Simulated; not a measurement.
# Collinear magnetic orders of NiH2O2

A self-consistent run ends on one state, which hangs on the start. Several orders of NiH2O2 are therefore started and their energies compared.

Calculated with an electronic-structure code; PBEsol with U = 4.8 eV on Ni d; plane-wave spin-polarised DFT, collinear, default PAW files, self-consistent single point.

## (1) Set-up

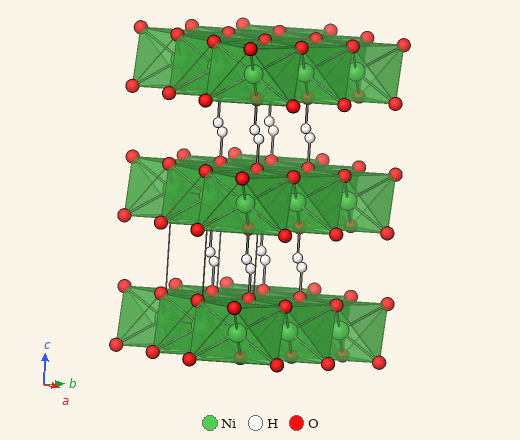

Start, viewed slightly off an axis; nickel green, hydrogen white, oxygen red. 2×2×2 cells are drawn. Some periodic images of atoms are drawn too.

## (2) Run 1 (ferro +)

The density is converged from the given moments; the state reached depends on that start.

All moments start parallel, the simplest order.

Contents of input.yaml:

```yaml
crystal:
  lattice:
    - [3.1268, 0.0, 0.0]
    - [-1.5634, 2.7078882326, 0.0]
    - [0.0, 0.0, 4.606]
  atoms:
    - { symbol: Ni, position: [0.0, 0.0, 0.0], spin: 2.0 }
    - { symbol: H, position: [0.3333333333, 0.6666666667, 0.4537] }
    - { symbol: H, position: [0.6666666667, 0.3333333333, 0.5463] }
    - { symbol: O, position: [0.3333333333, 0.6666666667, 0.2153] }
    - { symbol: O, position: [0.6666666667, 0.3333333333, 0.7847] }
magnetization:
  spin_polarized: true
kpoints:
  mp_grid: { grid: [10, 10, 6] }
hamiltonian:
  xc: pbesol
  hubbard:
    sites: [{ species: Ni, l: d, u_eff: 4.8 }]
    projectors: ortho-atomic
scf:
  occupations: { method: fermi_dirac, width: 0.1 }
checkpoint:
  write: ground.run
  compress: false
  write_wavefunctions: false
  write_every: 100000
```

Run with:

```sh
> dft run input.yaml --threads 4 --pin off --max-ram 8192MiB --backend cpu --events-out ev --progress --plain --runs-dir out
```

Numbers of over 12 decimals in the logs are rounded to 6 here.

Log:

```text
Engine: dft, aarch64-unknown-linux-gnu
Pseudopotentials: kind: paw
Pseudopotential: Ni, paw, valence charge 18, recommended cutoff 420 eV (normal), Ni.paw
Pseudopotential: H, paw, valence charge 1, recommended cutoff 420 eV (normal), H.paw
Pseudopotential: O, paw, valence charge 6, recommended cutoff 420 eV (normal), O.paw
Functional definition: PBEsol
  exchange = pbesol_x
  correlation = pbesol_c
Crystal: 5 atoms, lattice volume = 38.999 Å³
Basis set: ecut = 420 eV, 759 PW (Γ)
Bands: 22, of which v1, the nominal top of the filled ones, is band 16 counted from 1 (15 counted from 0)
Symmetry: 12 space group operations
Space group: P-3m1 (ITA 164), of the structure as read, at distance tolerance 3.4e-5 Å
Magnetic group: BNS 164.85 (UNI 1315), of the structure as read, at distance tolerance 3.4e-5 Å
k-points: 72 of 600
Non-local potential: Ni, projectors of the file, l = 0: 3, l = 1: 2, l = 2: 3, l = 3: 1
Non-local potential: H, projectors of the file, l = 0: 2, l = 1: 1
Non-local potential: O, projectors of the file, l = 0: 2, l = 1: 2, l = 2: 1
PAW form: soft (Blöchl's): semilocal exchange-correlation on the pseudo side does not see the compensation charge
PAW frozen core: Ni, regenerated for the run's functional, and the local potential with it (the file was generated under x = pbe(κ = 0.804, μ = 0.219515), c = pbe(β = 0.066725))
PAW frozen core: O, regenerated for the run's functional, and the local potential with it (the file was generated under x = pbe(κ = 0.804, μ = 0.219515), c = pbe(β = 0.066725))
PAW one-centre angular grid: Ni, 590 points (default); XC on 64 Gauss nodes
PAW one-centre angular grid: H, 110 points (default); XC on 64 Gauss nodes
PAW one-centre angular grid: O, 110 points (default); XC on 64 Gauss nodes
Initial density: superposition of atomic densities (chi_scale 0.1, normalization cell, long waves kept (reshape's long-wave potential 0.14 eV rms))
Starting moments: Σ|m| = 2 μB on 1 of 5 sites
Initial wavefunctions: pseudopotential atomic-orbital guess
Functional: x = pbesol(κ = 0.804, μ = 0.123457), c = pbesol(β = 0.046)
SCF iter   1: F=—  HF=-6964.510296 eV  |F-HF|=—  |Δ(HF+E_count)|=         —  Δρ=3.54e-1 (↑9.69e-2 ↓3.54e-1)  dr2=6.36e1  dr2_m=6.64e0  M=0.309 μB ∫|m|=0.324 μB  β_m=0.30  ethr=3.10e-3  ⟨swp⟩=4.9  Hψ=12985  notcnv=0
preconditioner: auto → none  [metal: Δε(μ)=0.011 eV  Ē_g=16.085 eV  σ=0.100 eV  W_gap=0.03  n_scr=8 (ndim 8)  ℏωp=29.1 eV  f_vac=0.003  D(μ)=2.11/eV (n_scr^D=22)  sad-step TF]
SCF iter   2: F=—  HF=-6955.260894 eV  |F-HF|=—  |Δ(HF+E_count)|=    9.25e0  Δρ=5.74e-2 (↑4.97e-2 ↓5.74e-2)  dr2=3.94e0  dr2_m=3.61e-1  M=1.836 μB ∫|m|=1.839 μB  β_m=1.00  ethr=3.10e-3  ⟨swp⟩=3.5  Hψ=8990  notcnv=0  defer=144
SCF iter   3: F=—  HF=-6954.391689 eV  |F-HF|=—  |Δ(HF+E_count)|=   8.69e-1  Δρ=4.31e-2 (↑2.92e-2 ↓4.31e-2)  dr2=5.11e-1  dr2_m=1.44e-1  M=1.995 μB ∫|m|=2.023 μB  β_m=1.00  ethr=3.10e-3  ⟨swp⟩=2.7  Hψ=6692  notcnv=0  defer=143
SCF iter   4: F=—  HF=-6954.692155 eV  |F-HF|=—  |Δ(HF+E_count)|=   3.00e-1  Δρ=2.37e-2 (↑1.70e-2 ↓2.37e-2)  dr2=1.22e-1  dr2_m=2.43e-2  M=2.000 μB ∫|m|=2.033 μB  β_m=1.00  ethr=1.60e-3  ⟨swp⟩=2.4  Hψ=6177  notcnv=0  defer=134
SCF iter   5: F=—  HF=-6955.155739 eV  |F-HF|=—  |Δ(HF+E_count)|=   4.64e-1  Δρ=1.04e-2 (↑5.02e-3 ↓1.04e-2)  dr2=3.06e-2  dr2_m=9.38e-3  M=2.000 μB ∫|m|=2.032 μB  β_m=0.30  ethr=3.82e-4  ⟨swp⟩=2.1  Hψ=6410  notcnv=0  defer=134
Mixer restart at iter 5: flushing history
spin-set hold released at iteration 5 (site moments contracting): the magnetisation degrees of freedom join the quasi-Newton model from the next iteration; the mixer history was flushed
SCF iter   6: F=—  HF=-6955.405303 eV  |F-HF|=—  |Δ(HF+E_count)|=   2.50e-1  Δρ=1.05e-2 (↑4.26e-3 ↓1.05e-2)  dr2=2.46e-2  dr2_m=1.23e-2  M=2.000 μB ∫|m|=2.031 μB  β_m=0.64  ethr=9.57e-5  ⟨swp⟩=2.4  Hψ=4740  notcnv=0  defer=134
SCF iter   7: F=—  HF=-6955.719356 eV  |F-HF|=—  |Δ(HF+E_count)|=   3.14e-1  Δρ=7.25e-3 (↑7.25e-3 ↓5.27e-3)  dr2=3.92e-2  dr2_m=4.84e-4  M=2.000 μB ∫|m|=2.025 μB  β_m=0.55  ethr=7.70e-5  ⟨swp⟩=2.3  Hψ=6834  notcnv=0  defer=129
SCF iter   8: F=—  HF=-6955.710418 eV  |F-HF|=—  |Δ(HF+E_count)|=   8.94e-3  Δρ=4.94e-3 (↑7.94e-4 ↓4.94e-3)  dr2=6.20e-3  dr2_m=2.60e-3  M=2.000 μB ∫|m|=2.026 μB  β_m=0.54  ethr=7.70e-5  ⟨swp⟩=2.0  Hψ=6902  notcnv=0  defer=126
SCF iter   9: F=—  HF=-6955.709858 eV  |F-HF|=—  |Δ(HF+E_count)|=   5.60e-4  Δρ=1.49e-3 (↑1.27e-3 ↓1.49e-3)  dr2=9.69e-4  dr2_m=3.74e-4  M=2.000 μB ∫|m|=2.024 μB  β_m=0.50  ethr=1.94e-5  ⟨swp⟩=2.1  Hψ=4204  notcnv=0  defer=125
SCF iter  10: F=—  HF=-6955.709697 eV  |F-HF|=—  |Δ(HF+E_count)|=   1.60e-4  Δρ=6.77e-4 (↑2.42e-4 ↓6.77e-4)  dr2=6.78e-5  dr2_m=6.94e-5  M=2.000 μB ∫|m|=2.023 μB  β_m=0.56  ethr=3.03e-6  ⟨swp⟩=2.0  Hψ=4437  notcnv=0  defer=125
SCF iter  11: F=—  HF=-6955.709709 eV  |F-HF|=—  |Δ(HF+E_count)|=   1.19e-5  Δρ=1.21e-4 (↑1.02e-4 ↓1.21e-4)  dr2=7.60e-7  dr2_m=4.22e-6  M=2.000 μB ∫|m|=2.023 μB  β_m=0.71  ethr=2.12e-7  ⟨swp⟩=2.4  Hψ=4781  notcnv=0  defer=125
SCF iter  12: F=—  HF=-6955.709713 eV  |F-HF|=—  |Δ(HF+E_count)|=   3.42e-6  Δρ=4.29e-5 (↑3.78e-5 ↓4.29e-5)  dr2=8.08e-7  dr2_m=4.45e-7  M=2.000 μB ∫|m|=2.022 μB  β_m=0.71  ethr=2.37e-9  ⟨swp⟩=2.3  Hψ=5202  notcnv=0  defer=125
iter 13 did not close the SCF: its close was put off for a magnetic moment that had not settled (scf_convergence_deferred on its scf_iter line)
SCF iter  13: F=-6955.709713 eV  HF=-6955.709713 eV  |F-HF|=2.47e-8  |Δ(HF+E_count)|=   1.24e-7  Δρ=1.55e-5 (↑8.25e-6 ↓1.55e-5)  dr2=4.02e-8  dr2_m=3.09e-8  M=2.000 μB ∫|m|=2.022 μB  β_m=0.86  ethr=3.13e-10  ⟨swp⟩=1.7  Hψ=8388  notcnv=0
SCF iter  14: F=-6955.709713 eV  HF=-6955.709713 eV  |F-HF|=6.72e-9  |Δ(HF+E_count)|=   8.48e-8  Δρ=6.74e-6 (↑2.30e-6 ↓6.74e-6)  dr2=3.70e-9  dr2_m=5.49e-9  M=2.000 μB ∫|m|=2.022 μB  ethr=1.25e-10  ⟨swp⟩=1.5  Hψ=8946  notcnv=0
SCF 1 converged in 14 iterations: F = -6955.709713 eV  dr2 = 3.70e-9
  greatest PAW one-centre occupation: 1.002 electrons in one spin orbital (limit 2), on the Ni atom at site 0 (counted from 0), in its partial waves of l = 1
SCF converged after 14 iterations
Magnetization: 2.0000 μB (17.0000 up, 15.0000 down)
Absolute magnetization: 2.0207 μB (∫|ρ↑−ρ↓|, with the PAW one-centre terms)
Spin contamination: 0.0021 ħ² per cell (⟨S²⟩ above its minimum at these occupations)
Per-site moments (μB) at R_I (Å): [(1.674520, 0.849627), (0.00158651, 0.452954), (0.00158651, 0.452954), (0.069480, 0.452954), (0.069480, 0.452954)]
Free energy (F): -6955.709713 eV
Harris-Foulkes:  -6955.709713 eV  (|F-HF|=6.72e-9)
Internal energy: -6955.709712 eV  (E = F + TS)
E sigma→0 (E₀):  -6955.709713 eV
Entropy (-TS):   -0.000001 eV (-0.000 meV/atom)
Fermi energy:    7.893243 eV
--- Per-component energies (eV) ---
  E_band       = -517.190301
  E_kinetic    = 646.058370
  E_local      = -5790.612265  (includes V_loc(G=0)·N_el)
  E_nonlocal   = 741.642188
  E_hartree    = 2406.367910
  E_xc         = -242.924578
  E_vxc        = -312.841287  (∫ρ·V_xc dr)
  E_hubbard    = 0.751617  (on-site DFT+U / exact-exchange correction)
  E_vhub       = -18.438856  (the Hubbard potential's part of the band-sum identity)
  E_paw        = -1901.246993  (= ΣΔE_a)
  E_vpaw       = -595.734591  (= ΣTr[D̂ρ^β])
  E_aug_tail   = 0.003290  (compensation charges beyond the density's cutoff)
  E_ewald      = -2816.017115
  E_core_change = 0.267865  (= ΣΔE_core)
  E_smearing   = -0.000001  (= −TS)
  E_closure    = -0.000000  (closes the sum)
  Σ components = -6955.709713   (vs F -6955.709713, Δ=0.00e0)
Occupation matrices written to <dir>
```

Elapsed: 2.7 s, on 4 threads of Arm Neoverse V1, shared host; peak memory 0.51 GiB.

Site moment by atom:

```
atom  site moment (μB)
 Ni1              1.67
  H2              0.00
  H3              0.00
  O4              0.07
  O5              0.07
```

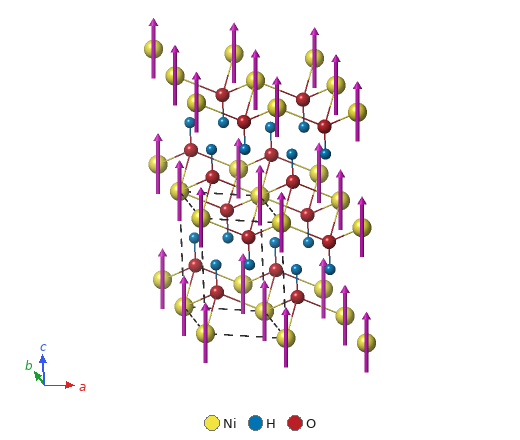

Site moment as arrows, the longest 1.67 μB. Up and down stand for the sign. Arrows give size and sign along the axis of quantisation, drawn up and down the page. Bonds to atoms that aren't drawn are left out. 2×2×2 cells are drawn. Some periodic images of atoms are drawn too.

The run ends ferromagnetic, with moments up to 1.67 μB.

## (3) Run 2 (antiferro q=(0,1/2,1/2) +−)

Wavevectors q are in fractions of the reciprocal vectors of the first cell as typed.

Opposed moments come next.

The shells start from the occupation matrices of the lowest run so far, in the hope that the orders share one orbital state.

The cell is doubled to 10 atoms to hold this order.

Contents of input.yaml:

```yaml
crystal:
  lattice:
    - [3.1268, 0.0, 0.0]
    - [-3.1268, 5.4157764652, 0.0]
    - [-1.5634, 2.7078882326, 4.606]
  atoms:
    - { symbol: Ni, position: [0.0, 0.0, 0.0], spin: 2.0 }
    - { symbol: Ni, position: [0.0, 0.5, 0.0], spin: -2.0 }
    - { symbol: H, position: [0.3333333333, 0.1064833333, 0.4537] }
    - { symbol: H, position: [0.3333333333, 0.6064833333, 0.4537] }
    - { symbol: H, position: [0.6666666667, 0.8935166666, 0.5463] }
    - { symbol: H, position: [0.6666666667, 0.3935166666, 0.5463] }
    - { symbol: O, position: [0.3333333333, 0.2256833334, 0.2153] }
    - { symbol: O, position: [0.3333333333, 0.7256833333, 0.2153] }
    - { symbol: O, position: [0.6666666667, 0.7743166666, 0.7847] }
    - { symbol: O, position: [0.6666666667, 0.2743166666, 0.7847] }
magnetization:
  spin_polarized: true
kpoints:
  mp_grid: { grid: [12, 6, 12] }
hamiltonian:
  xc: pbesol
  hubbard:
    occupation_matrices:
      a0_more:
        matrix:
          - [0.9965, 0.0, 0.0, 0.0, 0.0]
          - [0.0, 0.9976, 0.0, 0.0, -0.0009]
          - [0.0, 0.0, 0.9976, -0.0009, 0.0]
          - [0.0, 0.0, -0.0009, 0.9961, 0.0]
          - [0.0, -0.0009, 0.0, 0.0, 0.9961]
      a0_less:
        matrix:
          - [0.9938, 0.0, 0.0, 0.0, 0.0]
          - [0.0, 0.4745, 0.0, 0.0, -0.3982]
          - [0.0, 0.0, 0.4745, -0.3982, 0.0]
          - [0.0, 0.0, -0.3982, 0.6908, 0.0]
          - [0.0, -0.3982, 0.0, 0.0, 0.6908]
    sites:
      - { site: 0, l: d, u_eff: 4.8, starting_ns: [{ spin: up, occupation_matrix: a0_more }, { spin: down, occupation_matrix: a0_less }] }
      - { site: 1, l: d, u_eff: 4.8, starting_ns: [{ spin: up, occupation_matrix: a0_less }, { spin: down, occupation_matrix: a0_more }] }
    projectors: ortho-atomic
scf:
  occupations: { method: fermi_dirac, width: 0.1 }
  lower_state_search: "off"
checkpoint:
  write: ground.run
  compress: false
  write_wavefunctions: false
  write_every: 100000
```

Log:

```text
[...]
Crystal: 10 atoms, lattice volume = 77.998 Å³
Basis set: ecut = 420 eV, 1531 PW (Γ)
Bands: 44, of which v1, the nominal top of the filled ones, is band 32 counted from 1 (31 counted from 0)
Symmetry: 4 space group operations
[...]
k-points: 242 of 864
[...]
Starting moments: Σ|m| = 4 μB on 2 of 10 sites
Starting magnetic order: antiferromagnet; a translation exchanges its spin sublattices: spin-degenerate at every k-point
[...]
the translation (0, 0.5, 0) carries every atom to within crystal.symmetry.tolerance of an atom of its element with the starting moment reversed, but both spin channels are solved: the dense FFT box has an odd point count along it
SCF iter   1: F=—  HF=-13926.872771 eV  |F-HF|=—  |Δ(HF+E_count)|=         —  Δρ=2.41e-1 (↑2.41e-1 ↓2.41e-1)  dr2=1.13e2  dr2_m=1.06e1  M=0.000 μB ∫|m|=1.017 μB  β_m=0.30  ethr=3.10e-3  ⟨swp⟩=5.0  Hψ=75613  notcnv=0  defer=91
[...]
spin=Collinear: Kerker preconditioning applied to the charge; magnetization (m = ρ↑ − ρ↓) channel mixes plain (no charge-response kernel on spin).
SCF iter   2: F=—  HF=-13913.033946 eV  |F-HF|=—  |Δ(HF+E_count)|=    1.38e1  Δρ=6.68e-2 (↑6.68e-2 ↓6.68e-2)  dr2=6.65e0  dr2_m=1.26e0  M=-0.000 μB ∫|m|=3.663 μB  β_m=1.00  ethr=3.10e-3  ⟨swp⟩=4.0  Hψ=58883  notcnv=0  defer=1446
[...]
spin=Collinear: Resta preconditioning applied to the charge; magnetization (m = ρ↑ − ρ↓) channel mixes plain (no charge-response kernel on spin).
SCF iter   3: F=—  HF=-13911.244487 eV  |F-HF|=—  |Δ(HF+E_count)|=    1.79e0  Δρ=3.18e-2 (↑3.18e-2 ↓3.18e-2)  dr2=3.25e0  dr2_m=3.14e-3  M=-0.000 μB ∫|m|=3.683 μB  β_m=0.30  ethr=3.10e-3  ⟨swp⟩=2.9  Hψ=46173  notcnv=0  defer=1412
[...]
SCF iter  15: F=-13911.426644 eV  HF=-13911.426644 eV  |F-HF|=2.91e-8  |Δ(HF+E_count)|=   2.38e-7  Δρ=6.82e-6 (↑6.82e-6 ↓5.74e-6)  dr2=3.39e-8  dr2_m=9.41e-9  M=-0.000 μB ∫|m|=3.830 μB  ethr=3.59e-11  ⟨swp⟩=3.0  Hψ=53398  notcnv=0
SCF 1 converged in 15 iterations: F = -13911.426644 eV  dr2 = 3.39e-8
[...]
SCF converged after 15 iterations
Magnetization: -0.0000 μB (32.0000 up, 32.0000 down)
Absolute magnetization: 3.8337 μB (∫|ρ↑−ρ↓|, with the PAW one-centre terms)
[...]
Per-site moments (μB) at R_I (Å): [(1.669579, 0.849627), (-1.669574, 0.849627), (-0.000439557, 0.452954), (0.000439487, 0.452954), (-0.000439557, 0.452954), (0.000439487, 0.452954), (-0.024555, 0.452954), (0.024554, 0.452954), (-0.024555, 0.452954), (0.024554, 0.452954)]
Free energy (F): -13911.426644 eV
[...]
Internal energy: -13911.426643 eV  (E = F + TS)
E sigma→0 (E₀):  -13911.426644 eV
Entropy (-TS):   -0.000001 eV (-0.000 meV/atom)
Fermi energy:    7.918825 eV
[...]
--- Specified on-site occupations, and those of the state reported ---
  electrons in the specified blocks: 16.6166 specified, 16.6213 found
  site 1 (l=d) ↑: largest change of an orbital's occupation 0.0048; electrons 3.3244 specified, 3.3274 found; spectral distance 0.0028
  site 0 (l=d) ↓: largest change of an orbital's occupation 0.0048; electrons 3.3244 specified, 3.3274 found; spectral distance 0.0028
[...]
Occupation matrices written to <dir>
```

It took 31 s on 4 threads; peak memory 1.6 GiB; 2 min of CPU time.

Site moment by atom:

```
atom  site moment (μB)
 Ni1              1.67
 Ni2             -1.67
  H3              0.00
  H4              0.00
  H5              0.00
  H6              0.00
  O7             -0.02
  O8              0.02
  O9             -0.02
 O10              0.02
```

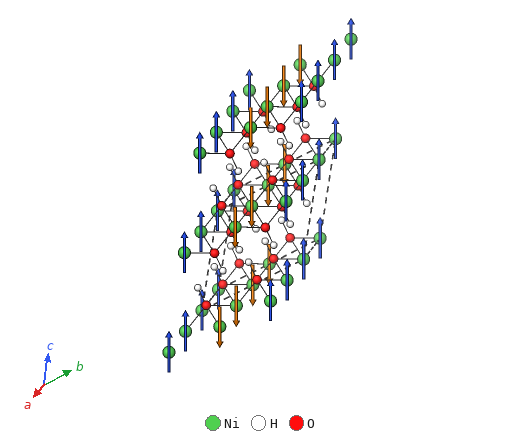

Site moment as arrows, the longest 1.67 μB. Up and down stand for the sign. Arrows give size and sign along the axis of quantisation, drawn up and down the page. The two directions have two colours. Bonds to atoms that aren't drawn are left out. 3×1×2 cells are drawn. Some periodic images of atoms are drawn too.

The run ends antiferromagnetic, with moments up to 1.67 μB, 0.722 meV an atom below the first run in free energy.

## (4) Order 3, typed as antiferro q=(0,1/2,0) +−

The density is converged from the given moments; the state reached depends on that start.

The shells start from the occupation matrices of the lowest run so far, in the hope that the orders share one orbital state.

This order needs a doubled cell of 10 atoms.

This run holds the same structure in another cell (c 5.567 → 4.606 Å, α 55.8 → 90.0°, β 106.3 → 90.0°).

Contents of input.yaml:

```yaml
crystal:
  lattice:
    - [3.1268, 0.0, 0.0]
    - [-3.1268, 5.4157764652, 0.0]
    - [0.0, 0.0, 4.606]
  atoms:
    - { symbol: Ni, position: [0.0, 0.0, 0.0], spin: 2.0 }
    - { symbol: Ni, position: [0.0, 0.5, 0.0], spin: -2.0 }
    - { symbol: H, position: [0.3333333333, 0.3333333334, 0.4537] }
    - { symbol: H, position: [0.3333333333, 0.8333333333, 0.4537] }
    - { symbol: H, position: [0.6666666667, 0.1666666666, 0.5463] }
    - { symbol: H, position: [0.6666666667, 0.6666666666, 0.5463] }
    - { symbol: O, position: [0.3333333333, 0.3333333334, 0.2153] }
    - { symbol: O, position: [0.3333333333, 0.8333333333, 0.2153] }
    - { symbol: O, position: [0.6666666667, 0.1666666666, 0.7847] }
    - { symbol: O, position: [0.6666666667, 0.6666666666, 0.7847] }
magnetization:
  spin_polarized: true
kpoints:
  mp_grid: { grid: [10, 5, 6] }
hamiltonian:
  xc: pbesol
  hubbard:
    occupation_matrices:
      a0_more:
        matrix:
          - [0.9965, 0.0, 0.0, -0.0001, 0.0]
          - [0.0, 0.9975, 0.0, 0.0, -0.0009]
          - [0.0, 0.0, 0.9974, -0.0012, 0.0]
          - [-0.0001, 0.0, -0.0012, 0.9957, 0.0]
          - [0.0, -0.0009, 0.0, 0.0, 0.996]
      a0_less:
        matrix:
          - [0.9938, 0.0, -0.0012, -0.0008, 0.0]
          - [0.0, 0.4733, 0.0, 0.0, -0.3984]
          - [-0.0012, 0.0, 0.4789, -0.3977, 0.0]
          - [-0.0008, 0.0, -0.3977, 0.6893, 0.0]
          - [0.0, -0.3984, 0.0, 0.0, 0.692]
    sites:
      - { site: 0, l: d, u_eff: 4.8, starting_ns: [{ spin: up, occupation_matrix: a0_more }, { spin: down, occupation_matrix: a0_less }] }
      - { site: 1, l: d, u_eff: 4.8, starting_ns: [{ spin: up, occupation_matrix: a0_less }, { spin: down, occupation_matrix: a0_more }] }
    projectors: ortho-atomic
scf:
  occupations: { method: fermi_dirac, width: 0.1 }
  lower_state_search: "off"
checkpoint:
  write: ground.run
  compress: false
  write_wavefunctions: false
  write_every: 100000
```

Log:

```text
[...]
Crystal: 10 atoms, lattice volume = 77.998 Å³
Basis set: ecut = 420 eV, 1527 PW (Γ)
Bands: 44, of which v1, the nominal top of the filled ones, is band 32 counted from 1 (31 counted from 0)
Symmetry: 4 space group operations
[...]
k-points: 96 of 300
[...]
Starting moments: Σ|m| = 4 μB on 2 of 10 sites
[...]
Free energy (F): -13911.428478 eV
[...]
Internal energy: -13911.428476 eV  (E = F + TS)
E sigma→0 (E₀):  -13911.428477 eV
Entropy (-TS):   -0.000001 eV (-0.000 meV/atom)
Fermi energy:    7.890216 eV
[...]
--- Specified on-site occupations, and those of the state reported ---
  electrons in the specified blocks: 16.6208 specified, 16.6217 found
[...]
Occupation matrices written to <dir>
[key lines of the parts left out:]
SCF converged after 14 iterations
Magnetization: 0.0000 μB (32.0000 up, 32.0000 down)
```

It took 14 s on 4 threads; peak memory 0.91 GiB; 53 s of CPU time.

Site moment by atom:

```
atom  site moment (μB)
 Ni1              1.67
 Ni2             -1.67
  H3              0.00
  H4              0.00
  H5              0.00
  H6              0.00
  O7             -0.02
  O8              0.02
  O9              0.02
 O10             -0.02
```

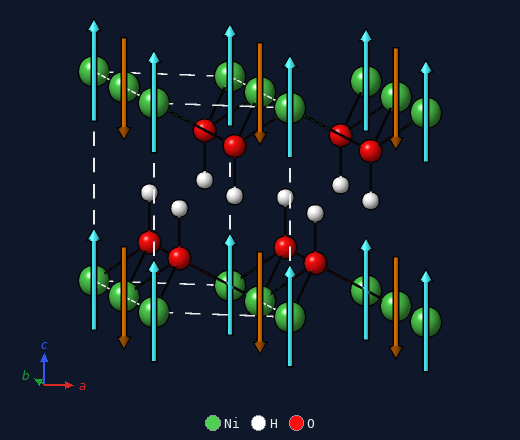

Site moment as arrows, the longest 1.67 μB. Up and down stand for the sign. Arrows give size and sign along the axis of quantisation, drawn up and down the page. The two directions have two colours. Bonds to atoms that aren't drawn are left out. 2×1×1 cells are drawn. Some periodic images of atoms are drawn too.

The run ends antiferromagnetic, with moments up to 1.67 μB, 0.905 meV an atom below the first run in free energy.

(Part 1 of 2 ends here.)

[Logs and program files are shortened in this print: banners, set-up blocks, solver, clock and traceback lines can be left out without a mark of their own.]

[Logs are printed without paths, hosts, clocks, repeated set-up lines and the standing remarks that a program may print on its own settings, such as how far it seeks lower states.]

[Hosts, paths, dates, database ids (printed as entryN), source tags and the programs' standing remarks are cut or masked in the printed files.]

[Where a cell is said to come from a database of computed structures, the database is the Materials Project.]
